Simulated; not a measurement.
# Atoms in SrHg

SrHg, cubic, space group Pm3̄m (No. 221), a = 4.016 Å. This is the relaxed structure, by PBE.

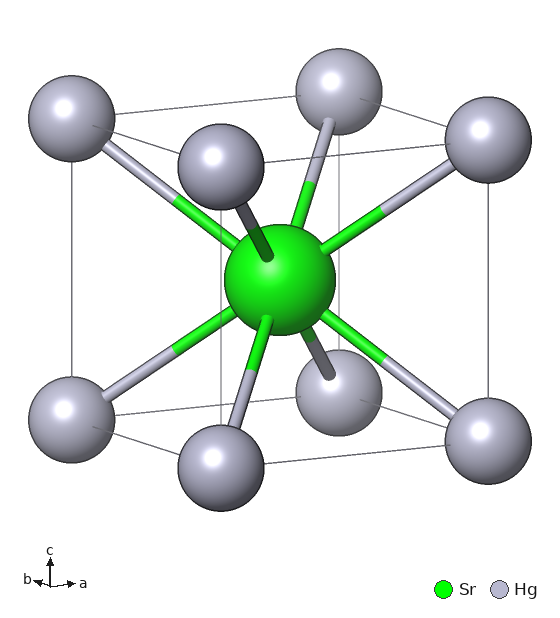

An atom on a face belongs half to this cell, one on an edge a quarter and one at a corner an eighth, since the neighbouring cells share it. That gives:

```
element        place  drawn  share of each  atoms
     Sr       inside      1              1      1
     Hg  at a corner      8            1/8      1
```

So the cell holds 1 Sr and 1 Hg, which is one formula unit of SrHg.

Its volume is 64.78 Å³ and the atoms in it weigh 288.21 u, so the density is 288.21 × 1.6605 / 64.78 = 7.39 g/cm³.

Whether SrHg takes this structure at room conditions isn't tested here.

Measured cost: 10 s on 1 thread of Arm Neoverse V2, shared host (cell relaxation, PBE, SrHg, 2 atoms, k-mesh 10×10×10, cutoff 420 eV).
